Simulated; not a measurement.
# Ti3Al5: a test of stability by relaxation and further scans, part 2 of 3

The task, for Ti3Al5: disturb the structure and relax it again and break the symmetry and see whether a relaxation comes back.

DFT r2SCAN, scalar-relativistic, plane waves, PAW. Earlier steps stand in the parts before.

**5. Relaxation of the disturbed structure**

File input.yaml:

```yaml
crystal:
  lattice:
    - [3.8982868543, 0.0, 0.0]
    - [0.0, 3.8982868543, 0.0]
    - [0.0, 0.0, 8.3249319518]
  atoms:
    - { symbol: Ti, position: [-0.0397478145, 0.0588812389, 0.4826091807] }
    - { symbol: Ti, position: [0.4602521855, 0.5588812389, -0.0173908193] }
    - { symbol: Ti, position: [0.4602521855, 0.5588812389, 0.4826091807] }
    - { symbol: Al, position: [0.0238486887, 0.4646712566, 0.2617653132] }
    - { symbol: Al, position: [0.0238486887, 0.4646712566, 0.75910367] }
    - { symbol: Al, position: [0.5238486887, -0.0353287434, 0.2617653132] }
    - { symbol: Al, position: [0.5238486887, -0.0353287434, 0.75910367] }
    - { symbol: Al, position: [0.0238486887, -0.0353287434, 0.0104344916] }
basis:
  ecutwfc: 500
kpoints:
  mp_grid: { grid: [10, 10, 4] }
hamiltonian:
  xc: r2scan
scf:
  occupations: { method: gaussian, width: 0.15 }
output:
  forces: true
  stress: true
  eigenvalues: true
relax:
  adjacent_minimum: "off"
  f_tol: 0.01
  max_steps: 80
  cell: { stress_tol: 0.1 }
```

Launch:

```console
$ dft run input.yaml --threads 2 --pin off --max-ram 5120MiB --backend cpu --events-out ev --progress --plain --runs-dir out
```

Log:

```text
Warning: RAYON_NUM_THREADS=2 ignored (pool sized by the plan → 2); use --threads N
Engine: dft, aarch64-unknown-linux-gnu
Pseudopotentials: kind: paw
Pseudopotential: Ti, paw, valence charge 12, recommended cutoff 500 eV (meta_gga), Ti.paw
Pseudopotential: Al, paw, valence charge 3, recommended cutoff 500 eV (meta_gga), Al.paw
Functional definition: r2SCAN
  parameter k0 = 0.174
  parameter k1 = 0.065
  parameter a1 = 4.9479
  exchange = r2scan_x(k0 = k0, k1 = k1, a1 = a1)
  correlation = r2scan_c
Crystal: 8 atoms, lattice volume = 126.511 Å³
Basis set: ecut = 500 eV, 3175 PW (Γ), exchange–correlation on 120×120×256 points (64 copies of the dense FFT grid, shifted against one another)
Bands: 34, of which v1, the nominal top of the filled ones, is band 26 counted from 1 (25 counted from 0)
Symmetry: 1 space group operations
Space group: P1 (ITA 1), of the structure as read, at distance tolerance 5.0e-5 Å
k-points: 204 of 400 (time reversal used)
Non-local potential: Ti, projectors of the file, l = 0: 3, l = 1: 2, l = 2: 3, l = 3: 1
Non-local potential: Al, projectors of the file, l = 0: 2, l = 1: 2, l = 2: 1
PAW form: soft (Blöchl's): semilocal exchange-correlation on the pseudo side does not see the compensation charge
PAW frozen core: Ti, regenerated for the run's functional (the file was generated under x = pbe(κ = 0.804, μ = 0.2195149727645171), c = pbe(β = 0.06672455060314922))
PAW frozen core: Al, regenerated for the run's functional (the file was generated under x = pbe(κ = 0.804, μ = 0.2195149727645171), c = pbe(β = 0.06672455060314922))
PAW one-centre angular grid: Ti, 590 points (default); XC on 160 Gauss nodes
PAW one-centre angular grid: Al, 302 points (default); XC on 160 Gauss nodes
Initial density: superposition of atomic densities (neutral atoms: chi_scale 0, normalization atom), corrected by the library's trained network
Initial wavefunctions: pseudopotential atomic-orbital guess
Functional: x = r2scan, c = r2scan; τ floored in thin density (d = 2e-4 eV/Å³)
SCF iter   1: F=—  HF=-10215.929084 eV  |F-HF|=—  |Δ(HF+E_count)|=         —  Δρ=1.54e-2  dr2=6.17e-1  dr2_τ=8.54e-2  ethr=1.77e-3  ⟨swp⟩=6.4  Hψ=32290  notcnv=0
preconditioner: auto → Kerker (q_TF=auto, 2.345 Å⁻¹)  [metal: Δε(μ)=0.008 eV  Ē_g=5.050 eV  σ=0.150 eV  W_gap=0.03  n_scr=30 (ndim 8)  ℏωp=17.2 eV  f_vac=0.000  D(μ)=4.66/eV (n_scr^D=38)]
SCF iter   2: F=—  HF=-10216.055934 eV  |F-HF|=—  |Δ(HF+E_count)|=   1.27e-1  Δρ=1.35e-2  dr2=4.31e-1  dr2_τ=2.74e-2  ethr=1.21e-3  ⟨swp⟩=3.3  Hψ=15087  notcnv=0  defer=416
SCF iter   3: F=—  HF=-10216.031079 eV  |F-HF|=—  |Δ(HF+E_count)|=   2.49e-2  Δρ=3.78e-3  dr2=4.84e-2  dr2_τ=1.15e-3  ethr=8.45e-4  ⟨swp⟩=2.1  Hψ=8775  notcnv=0  defer=418
SCF iter   4: F=—  HF=-10216.030168 eV  |F-HF|=—  |Δ(HF+E_count)|=   9.12e-4  Δρ=1.96e-3  dr2=6.51e-3  dr2_τ=2.21e-4  ethr=9.50e-5  ⟨swp⟩=1.0  Hψ=6521  notcnv=0  defer=418
SCF iter   5: F=—  HF=-10216.031113 eV  |F-HF|=—  |Δ(HF+E_count)|=   9.45e-4  Δρ=2.36e-3  dr2=1.44e-2  dr2_τ=5.75e-4  ethr=1.28e-5  ⟨swp⟩=2.0  Hψ=8771  notcnv=0  defer=418  recentre
SCF iter   6: F=—  HF=-10216.030146 eV  |F-HF|=—  |Δ(HF+E_count)|=   9.67e-4  Δρ=3.81e-4  dr2=1.90e-4  dr2_τ=7.26e-6  ethr=1.28e-5  ⟨swp⟩=2.0  Hψ=7860  notcnv=0  defer=418
SCF iter   7: F=—  HF=-10216.030156 eV  |F-HF|=—  |Δ(HF+E_count)|=   9.87e-6  Δρ=1.20e-4  dr2=2.42e-5  dr2_τ=1.46e-6  ethr=3.72e-7  ⟨swp⟩=2.0  Hψ=9233  notcnv=0  defer=418
SCF iter   8: F=—  HF=-10216.030153 eV  |F-HF|=—  |Δ(HF+E_count)|=   3.36e-6  Δρ=2.72e-5  dr2=2.53e-6  dr2_τ=3.89e-8  ethr=4.75e-8  ⟨swp⟩=2.0  Hψ=8241  notcnv=0  defer=418
SCF iter   9: F=—  HF=-10216.030153 eV  |F-HF|=—  |Δ(HF+E_count)|=   3.66e-7  Δρ=8.43e-6  dr2=2.10e-7  dr2_τ=2.95e-9  ethr=4.97e-9  ⟨swp⟩=1.8  Hψ=7708  notcnv=0  defer=418
SCF iter  10: F=-10216.030153 eV  HF=-10216.030153 eV  |F-HF|=1.07e-8  |Δ(HF+E_count)|=   3.04e-8  Δρ=2.06e-6  dr2=1.42e-8  dr2_τ=2.47e-10  ethr=1.96e-10  ⟨swp⟩=9.8  Hψ=26573  notcnv=0
SCF 1 converged in 10 iterations: F = -10216.030153 eV  dr2 = 1.42e-8
relax step   1: F+E_penalty+E_count = -10216.03015320 eV  Δ(F+E_penalty+E_count) = +0.000e0 eV  max|allowed force component| = 4.163e0 eV/Å  Δτ_max = 0.0000 Å  P = +7.728 GPa  Ω = 126.511 Å³  (10 SCF iters, dr2 threshold 1.00e-7 eV, accepted)
Crystal: 8 atoms, lattice volume = 125.533 Å³
Basis set: ecut = 500 eV, 3139 PW (Γ), exchange–correlation on 120×120×256 points (64 copies of the dense FFT grid, shifted against one another)
Initial density: handed on by an earlier stage of this run
Initial wavefunctions: those handed on with the density
iter 1 solved again at ethr=1.53e-3 eV; its pass at ethr=3.10e-3 eV (dr2=7.78e-1 eV) is discarded
SCF iter   1: F=—  HF=-10217.329164 eV  |F-HF|=—  |Δ(HF+E_count)|=         —  Δρ=2.09e-2  dr2=7.77e-1  dr2_τ=4.48e0  ethr=1.53e-3  ⟨swp⟩=1.0  Hψ=41096  notcnv=0
preconditioner: auto → Kerker (q_TF=auto, 2.348 Å⁻¹)  [metal: Δε(μ)=0.008 eV  Ē_g=5.080 eV  σ=0.150 eV  W_gap=0.03  n_scr=30 (ndim 8)  ℏωp=17.2 eV  f_vac=0.000  D(μ)=4.79/eV (n_scr^D=38)]
SCF iter   2: F=—  HF=-10218.159957 eV  |F-HF|=—  |Δ(HF+E_count)|=   8.31e-1  Δρ=1.17e-2  dr2=2.89e-1  dr2_τ=9.64e-3  ethr=1.52e-3  ⟨swp⟩=2.2  Hψ=13472  notcnv=0  defer=6
SCF iter   3: F=—  HF=-10218.148834 eV  |F-HF|=—  |Δ(HF+E_count)|=   1.11e-2  Δρ=9.43e-3  dr2=2.48e-1  dr2_τ=7.94e-3  ethr=5.66e-4  ⟨swp⟩=2.1  Hψ=9981  notcnv=0  defer=22
SCF iter   4: F=—  HF=-10218.129591 eV  |F-HF|=—  |Δ(HF+E_count)|=   1.92e-2  Δρ=2.53e-3  dr2=1.77e-2  dr2_τ=9.37e-4  ethr=4.86e-4  ⟨swp⟩=2.0  Hψ=9321  notcnv=0  defer=74
SCF iter   5: F=—  HF=-10218.127762 eV  |F-HF|=—  |Δ(HF+E_count)|=   1.83e-3  Δρ=7.77e-4  dr2=9.45e-4  dr2_τ=5.58e-5  ethr=3.46e-5  ⟨swp⟩=2.2  Hψ=10125  notcnv=0  defer=74
SCF iter   6: F=—  HF=-10218.127891 eV  |F-HF|=—  |Δ(HF+E_count)|=   1.29e-4  Δρ=9.37e-4  dr2=2.11e-3  dr2_τ=8.59e-5  ethr=1.85e-6  ⟨swp⟩=2.1  Hψ=9274  notcnv=0  defer=74
SCF iter   7: F=—  HF=-10218.127776 eV  |F-HF|=—  |Δ(HF+E_count)|=   1.15e-4  Δρ=2.37e-4  dr2=6.89e-5  dr2_τ=7.01e-6  ethr=1.85e-6  ⟨swp⟩=2.0  Hψ=8162  notcnv=0  defer=74
SCF iter   8: F=—  HF=-10218.127780 eV  |F-HF|=—  |Δ(HF+E_count)|=   3.06e-6  Δρ=5.54e-5  dr2=4.91e-6  dr2_τ=1.46e-7  ethr=1.35e-7  ⟨swp⟩=2.2  Hψ=8667  notcnv=0  defer=79
SCF iter   9: F=-10218.127780 eV  HF=-10218.127780 eV  |F-HF|=6.88e-8  |Δ(HF+E_count)|=   4.26e-7  Δρ=1.19e-5  dr2=2.27e-7  dr2_τ=9.15e-9  ethr=1.57e-9  ⟨swp⟩=6.1  Hψ=29465  notcnv=0
SCF 2 converged in 9 iterations: F = -10218.127780 eV  dr2 = 2.27e-7
relax step   2: F+E_penalty+E_count = -10218.12777989 eV  Δ(F+E_penalty+E_count) = -2.098e0 eV  max|allowed force component| = 1.565e0 eV/Å  Δτ_max = 0.1953 Å  P = +2.616 GPa  Ω = 125.533 Å³  energy of the carried Pulay correction = +2.446e-4 eV  (9 SCF iters, dr2 threshold 8.00e-7 eV, accepted)
Crystal: 8 atoms, lattice volume = 126.517 Å³
Basis set: ecut = 500 eV, 3169 PW (Γ), exchange–correlation on 120×120×256 points (64 copies of the dense FFT grid, shifted against one another)
iter 1 solved again at ethr=1.08e-3 eV; its pass at ethr=3.10e-3 eV (dr2=5.51e-1 eV) is discarded
SCF iter   1: F=—  HF=-10217.736651 eV  |F-HF|=—  |Δ(HF+E_count)|=         —  Δρ=1.70e-2  dr2=5.52e-1  dr2_τ=3.92e0  ethr=1.08e-3  ⟨swp⟩=1.0  Hψ=42147  notcnv=0
preconditioner: auto → Kerker (q_TF=auto, 2.345 Å⁻¹)  [metal: Δε(μ)=0.004 eV  Ē_g=5.026 eV  σ=0.150 eV  W_gap=0.01  n_scr=30 (ndim 8)  ℏωp=17.2 eV  f_vac=0.000  D(μ)=5.23/eV (n_scr^D=46)]
SCF iter   2: F=—  HF=-10218.722792 eV  |F-HF|=—  |Δ(HF+E_count)|=   9.86e-1  Δρ=9.11e-3  dr2=1.83e-1  dr2_τ=3.27e-3  ethr=1.08e-3  ⟨swp⟩=2.0  Hψ=13233  notcnv=0
SCF iter   3: F=—  HF=-10218.717158 eV  |F-HF|=—  |Δ(HF+E_count)|=   5.63e-3  Δρ=8.49e-3  dr2=1.64e-1  dr2_τ=7.12e-3  ethr=3.59e-4  ⟨swp⟩=2.1  Hψ=10782  notcnv=0  defer=14
SCF iter   4: F=—  HF=-10218.705064 eV  |F-HF|=—  |Δ(HF+E_count)|=   1.21e-2  Δρ=3.69e-3  dr2=3.17e-2  dr2_τ=1.75e-3  ethr=3.22e-4  ⟨swp⟩=2.1  Hψ=10269  notcnv=0  defer=31
SCF iter   5: F=—  HF=-10218.702586 eV  |F-HF|=—  |Δ(HF+E_count)|=   2.48e-3  Δρ=8.95e-4  dr2=1.96e-3  dr2_τ=5.92e-5  ethr=6.21e-5  ⟨swp⟩=1.7  Hψ=7871  notcnv=0  defer=33
SCF iter   6: F=—  HF=-10218.702536 eV  |F-HF|=—  |Δ(HF+E_count)|=   5.01e-5  Δρ=7.28e-4  dr2=1.35e-3  dr2_τ=5.42e-5  ethr=3.85e-6  ⟨swp⟩=2.0  Hψ=8017  notcnv=0  defer=33
SCF iter   7: F=—  HF=-10218.702476 eV  |F-HF|=—  |Δ(HF+E_count)|=   6.01e-5  Δρ=2.34e-4  dr2=6.15e-5  dr2_τ=6.14e-6  ethr=2.64e-6  ⟨swp⟩=1.6  Hψ=7178  notcnv=0  defer=33
SCF iter   8: F=—  HF=-10218.702488 eV  |F-HF|=—  |Δ(HF+E_count)|=   1.28e-5  Δρ=6.70e-5  dr2=4.39e-6  dr2_τ=2.45e-7  ethr=1.21e-7  ⟨swp⟩=2.3  Hψ=10117  notcnv=0  defer=31
SCF iter   9: F=-10218.702490 eV  HF=-10218.702490 eV  |F-HF|=1.13e-7  |Δ(HF+E_count)|=   1.27e-6  Δρ=1.44e-5  dr2=3.51e-7  dr2_τ=1.10e-8  ethr=1.57e-9  ⟨swp⟩=5.0  Hψ=29202  notcnv=0
SCF 3 converged in 9 iterations: F = -10218.702490 eV  dr2 = 3.51e-7
relax step   3: F+E_penalty+E_count = -10218.70248965 eV  Δ(F+E_penalty+E_count) = -5.747e-1 eV  max|allowed force component| = 1.684e-2 eV/Å  Δτ_max = 0.1684 Å  P = +0.020 GPa  Ω = 126.517 Å³  energy of the carried Pulay correction = -1.517e-6 eV  (9 SCF iters, dr2 threshold 8.00e-7 eV, accepted)
Crystal: 8 atoms, lattice volume = 126.562 Å³
iter 1 solved again at ethr=1.51e-6 eV; its pass at ethr=3.10e-3 eV (dr2=7.70e-4 eV) is discarded
SCF iter   1: F=—  HF=-10218.702049 eV  |F-HF|=—  |Δ(HF+E_count)|=         —  Δρ=4.23e-4  dr2=7.76e-4  dr2_τ=1.48e-3  ethr=1.51e-6  ⟨swp⟩=2.6  Hψ=32658  notcnv=0
preconditioner: auto → Kerker (q_TF=auto, 2.345 Å⁻¹)  [metal: Δε(μ)=0.004 eV  Ē_g=5.013 eV  σ=0.150 eV  W_gap=0.02  n_scr=30 (ndim 8)  ℏωp=17.2 eV  f_vac=0.000  D(μ)=5.10/eV (n_scr^D=38)]
SCF iter   2: F=—  HF=-10218.702857 eV  |F-HF|=—  |Δ(HF+E_count)|=   8.08e-4  Δρ=3.07e-4  dr2=3.08e-4  dr2_τ=8.84e-6  ethr=1.51e-6  ⟨swp⟩=2.3  Hψ=11219  notcnv=0
SCF iter   3: F=—  HF=-10218.702851 eV  |F-HF|=—  |Δ(HF+E_count)|=   5.90e-6  Δρ=3.19e-4  dr2=4.58e-4  dr2_τ=1.10e-5  ethr=6.04e-7  ⟨swp⟩=2.0  Hψ=8221  notcnv=0
SCF iter   4: F=—  HF=-10218.702823 eV  |F-HF|=—  |Δ(HF+E_count)|=   2.75e-5  Δρ=6.01e-5  dr2=1.05e-5  dr2_τ=5.24e-7  ethr=6.04e-7  ⟨swp⟩=1.6  Hψ=7269  notcnv=0
SCF iter   5: F=—  HF=-10218.702823 eV  |F-HF|=—  |Δ(HF+E_count)|=   8.48e-7  Δρ=4.29e-5  dr2=3.63e-6  dr2_τ=2.46e-7  ethr=2.07e-8  ⟨swp⟩=2.0  Hψ=8722  notcnv=0
SCF iter   6: F=—  HF=-10218.702822 eV  |F-HF|=—  |Δ(HF+E_count)|=   2.88e-7  Δρ=1.52e-5  dr2=2.13e-7  dr2_τ=1.82e-8  ethr=7.13e-9  ⟨swp⟩=2.0  Hψ=7969  notcnv=0
SCF iter   7: F=-10218.702822 eV  HF=-10218.702822 eV  |F-HF|=1.59e-8  |Δ(HF+E_count)|=   1.72e-8  Δρ=3.91e-6  dr2=2.92e-8  dr2_τ=7.65e-10  ethr=2.66e-10  ⟨swp⟩=4.4  Hψ=20426  notcnv=0
SCF 4 converged in 7 iterations: F = -10218.702822 eV  dr2 = 2.92e-8
relax step   4: F+E_penalty+E_count = -10218.70282234 eV  Δ(F+E_penalty+E_count) = -3.327e-4 eV  max|allowed force component| = 8.889e-4 eV/Å  Δτ_max = 0.0041 Å  P = -0.024 GPa  Ω = 126.562 Å³  energy of the carried Pulay correction = -1.265e-5 eV  (7 SCF iters, dr2 threshold 1.36e-7 eV, accepted)
Initial wavefunctions: pseudopotential atomic-orbital guess (no wavefunctions were taken with the density)
iter 1 solved again at ethr=6.49e-7 eV; its pass at ethr=3.10e-3 eV (dr2=3.31e-4 eV) is discarded
SCF iter   1: F=—  HF=-10218.702837 eV  |F-HF|=—  |Δ(HF+E_count)|=         —  Δρ=1.90e-5  dr2=3.53e-8  dr2_τ=4.94e-9  ethr=6.49e-7  ⟨swp⟩=2.8  Hψ=47751  notcnv=0
eigensolver tolerance schedule: the retry pair's looser diagonalisation over-reported the residual by 9374.87 of it (diagonalisation noise at an unbounded share of the residual, at the tolerance the schedule requests for it); recorded, not acted on — ethr = c·dr2/N_el stays at c = 1.0e-1
preconditioner: auto → Kerker (q_TF=auto, 2.345 Å⁻¹)  [metal: Δε(μ)=0.005 eV  Ē_g=5.013 eV  σ=0.150 eV  W_gap=0.02  n_scr=30 (ndim 8)  ℏωp=17.2 eV  f_vac=0.000  D(μ)=5.09/eV (n_scr^D=38)]
SCF iter   2: F=—  HF=-10218.702838 eV  |F-HF|=—  |Δ(HF+E_count)|=   3.46e-7  Δρ=9.76e-6  dr2=1.37e-8  dr2_τ=1.95e-8  ethr=6.92e-11  ⟨swp⟩=2.7  Hψ=10170  notcnv=0
SCF iter   3: F=—  HF=-10218.702838 eV  |F-HF|=—  |Δ(HF+E_count)|=   2.75e-7  Δρ=4.08e-6  dr2=2.61e-8  dr2_τ=2.61e-9  ethr=2.69e-11  ⟨swp⟩=2.1  Hψ=9153  notcnv=0
SCF iter   4: F=—  HF=-10218.702838 eV  |F-HF|=—  |Δ(HF+E_count)|=   2.82e-8  Δρ=1.11e-6  dr2=1.03e-9  dr2_τ=1.90e-10  ethr=2.69e-11  ⟨swp⟩=2.0  Hψ=7969  notcnv=0
SCF iter   5: F=—  HF=-10218.702838 eV  |F-HF|=—  |Δ(HF+E_count)|=   2.28e-9  Δρ=9.82e-7  dr2=1.93e-9  dr2_τ=9.97e-11  ethr=1.00e-12  ⟨swp⟩=4.8  Hψ=22576  notcnv=0
SCF iter   6: F=-10218.702838 eV  HF=-10218.702838 eV  |F-HF|=1.46e-11  |Δ(HF+E_count)|=  1.40e-10  Δρ=2.17e-7  dr2=6.36e-11  dr2_τ=6.44e-12  ethr=1.00e-12  ⟨swp⟩=2.7  Hψ=21525  notcnv=0
SCF 5 converged in 6 iterations: F = -10218.702838 eV  dr2 = 6.36e-11
relax step   5: F+E_penalty+E_count = -10218.70283782 eV  Δ(F+E_penalty+E_count) = -1.548e-5 eV  max|allowed force component| = 8.876e-4 eV/Å  Δτ_max = 0.0000 Å  P = -0.026 GPa  Ω = 126.562 Å³  stress off target by 5.50e-2 GPa  SCF on the basis re-selected at this cell (its energy is not comparable with the rows above)  (6 SCF iters)
basis re-selected at this cell: Δ(F+E_penalty+E_count) = -1.548e-5 eV, ΔP = -0.001 GPa vs the last step (what re-selecting the basis moved, of the pressure what is left beyond the Pulay correction that the steps carried, after the strain that the cell walked since its last selection, with what the two solves' SCF thresholds leave and, on support functions, any second-order correction that the steps lacked; it is no measure of the basis error at this ecutwfc). This SCF's stress stands 5.50e-2 GPa from its target on what of the cell is left free (relax.cell.stress_tol is 1.00e-1 GPa) and its largest allowed force component is 8.88e-4 eV/Å (relax.f_tol is 1.00e-2 eV/Å): within both
SCF converged after 6 iterations
Free energy (F): -10218.702838 eV
Harris-Foulkes:  -10218.702838 eV  (|F-HF|=1.46e-11)
Internal energy: -10218.645525 eV  (E = F + TS)
E sigma→0 (E₀):  -10218.674181 eV
Entropy (-TS):   -0.057313 eV (-7.164 meV/atom)
Fermi energy:    10.554777 eV
--- Per-component energies (eV) ---
  E_band       = -521.370270
  E_kinetic    = 940.488129
  E_local      = -3675.456417  (includes V_loc(G=0)·N_el)
  E_nonlocal   = 73.656755
  E_hartree    = 1612.923605
  E_xc         = -465.539026
  E_vxc        = -558.293205  (∫ρ·V_xc dr)
  E_paw        = -5538.546112  (= ΣΔE_a)
  E_vpaw       = -561.086725  (= ΣTr[D̂ρ^β])
  E_aug_tail   = 0.000276  (compensation charges beyond the density's cutoff)
  E_vtau       = 33.474319  (kinetic-family band-sum trace: ∫τ·v_τ [+ j·A + Jᵃ·Aᵃ] dr)
  E_ewald      = -3165.111824
  E_core_change = -1.060912  (= ΣΔE_core)
  E_smearing   = -0.057313  (= −TS)
  E_closure    = -0.000000  (closes the sum)
  Σ components = -10218.702838   (vs F -10218.702838, Δ=0.00e0)
--- Forces (eV/Å), atoms counted from 1 ---
  atom   1  Ti     0.00011255    -0.00018430     0.00004972
  atom   2  Ti    -0.00005434     0.00001656    -0.00011208
  atom   3  Ti    -0.00008433    -0.00009720     0.00039347
  atom   4  Al    -0.00024220     0.00028227    -0.00088757
  atom   5  Al     0.00020407     0.00009587     0.00069896
  atom   6  Al    -0.00005111     0.00008737    -0.00083913
  atom   7  Al     0.00016509    -0.00022541     0.00070344
  atom   8  Al    -0.00004987     0.00002576    -0.00000636
  max |Σ_I F_I| component: 9.22e-7 eV/Å
--- Stress (GPa, compression-positive) ---
       -0.024672       0.001598       0.002202
        0.001598       0.002035      -0.005564
        0.002202      -0.005564      -0.054322
  P = ⅓ Tr σ = -0.0257 GPa (-0.257 kbar)
--- Band table (eV; the first three rows and the last of 204) ---
  k-point 0: bands = ["-48.5632", "-48.3876", "-48.0651", "-23.8070", "-23.7948", "-23.7946", "-23.7686", "-23.6952", "-23.6950", "-23.3792", "-23.1194", "-23.1192", "0.0867", "1.8427", "3.6255", "7.4976", "8.1189", "8.4790", "8.4817", "8.6152", "8.7285", "9.4474", "9.4516", "9.6487", "10.3711", "10.7612", "10.7622", "11.2222", "11.7321", "12.7128", "12.9534", "12.9827", "12.9836", "13.2977"]
  k-point 1: bands = ["-48.5632", "-48.3876", "-48.0651", "-23.8065", "-23.7948", "-23.7947", "-23.7692", "-23.6952", "-23.6950", "-23.3792", "-23.1194", "-23.1192", "0.1997", "1.4546", "4.2477", "7.0197", "7.5304", "8.5053", "8.5081", "8.5446", "9.3549", "9.3585", "9.5445", "9.6499", "10.5158", "10.9522", "10.9541", "11.2191", "11.3210", "12.8193", "12.8215", "12.8892", "13.0296", "13.0298"]
  k-point 2: bands = ["-48.5632", "-48.3876", "-48.0651", "-23.8060", "-23.7948", "-23.7947", "-23.7698", "-23.6952", "-23.6950", "-23.3792", "-23.1194", "-23.1193", "0.3751", "1.0860", "5.1761", "5.9295", "7.5673", "8.4716", "8.5352", "8.5383", "9.2691", "9.2721", "9.6512", "10.1425", "10.4833", "10.9648", "11.1796", "11.1824", "11.2160", "12.4694", "12.4715", "12.9990", "12.9999", "13.0675"]
  k-point 203: bands = ["-48.5612", "-48.3656", "-48.0838", "-23.8154", "-23.8153", "-23.8012", "-23.7797", "-23.7797", "-23.7501", "-23.3902", "-23.0708", "-23.0708", "4.2483", "5.0477", "5.0481", "5.7088", "5.7878", "5.7881", "6.1362", "6.2585", "7.9404", "7.9408", "9.3258", "9.3262", "9.3751", "9.6957", "10.0374", "11.9619", "12.1421", "12.4653", "12.7149", "12.8830", "12.9217", "13.0250"]
--- Relaxed structure (4 steps of the walk, 4 accepted, 1 SCFs on fresh bases) ---
  F+E_penalty+E_count = -10218.70283782 eV   max|allowed force component| = 8.876e-4 eV/Å   (the final SCF, on the basis selected at the relaxed cell)
  cell:  # Å, volume = 126.5618 Å³
    - [3.9006970637978715, -3.0674135697367756e-5, -3.542478769440432e-5]
    - [-3.0674135697367756e-5, 3.8997544582745878, 9.809313286994848e-5]
    - [-7.565090974194962e-5, 0.00020948141750534, 8.31999671798111]
  atoms:
    - { symbol: Ti, position: [-2.3735909226295415e-6, 6.027634849542475e-6, 0.5000000405038286] }
    - { symbol: Ti, position: [0.5000021880934844, 0.499998434478512, 8.457147840551391e-6] }
    - { symbol: Ti, position: [0.5000005009660681, 0.5000051345124089, 0.49998581193997826] }
    - { symbol: Al, position: [1.007822689169702e-5, 0.4999911172514219, 0.25136341334855977] }
    - { symbol: Al, position: [-9.641820108141858e-6, 0.4999988059034622, 0.7486401875393177] }
    - { symbol: Al, position: [0.5000063482251319, -2.290744775551451e-6, 0.251360099514728] }
    - { symbol: Al, position: [0.4999903273712263, 5.584945992001428e-6, 0.7486427535408656] }
    - { symbol: Al, position: [2.5725282285375566e-6, -2.8142818711400466e-6, -7.634351185287527e-7] }
```

It took 9.3 min on 2 threads of Arm Neoverse V1, shared host; peak memory 1.2 GiB.

The steps of the relaxation:

| step | energy from step 1 (eV/cell) | largest force component (eV/Å) | pressure (GPa) | volume (Å³) |
| --- | --- | --- | --- | --- |
| 1 | 0.0000 | 4.1625 | 7.73 | 126.51 |
| 2 | -2.0976 | 1.5653 | 2.62 | 125.53 |
| 3 | -2.6723 | 0.0168 | 0.02 | 126.52 |
| 4 | -2.6727 | 0.0009 | -0.02 | 126.56 |
| 5 | -2.6727 | 0.0009 | -0.03 | 126.56 |

Step 1 is the start. Step 5 repeats the geometry before it on a plane-wave basis chosen anew for that cell, so its energy need not be comparable with the rows above.

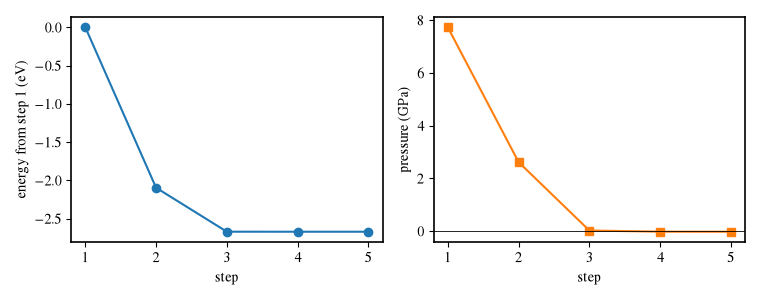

Energy and pressure along the relaxation.

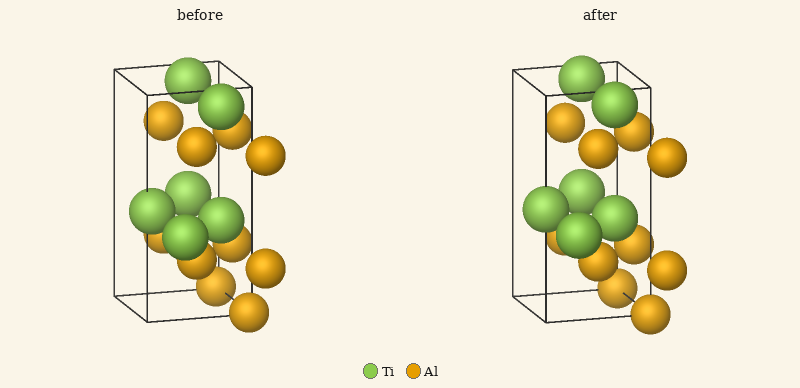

Before and after, at one scale.

|  | before | after | change |
| --- | --- | --- | --- |
| a (Å) | 3.898 | 3.901 | +0.1 % |
| b (Å) | 3.898 | 3.900 | 0.0 % |
| c (Å) | 8.325 | 8.320 | -0.1 % |
| volume (Å³/atom) | 15.81 | 15.82 | 0.0 % |
| shortest distance (Å) | 2.335 | 2.758 | +18.1 % |
| space group (0.01 Å) | P1 | P4/mmm | changed |

[end of part 2 of 3]
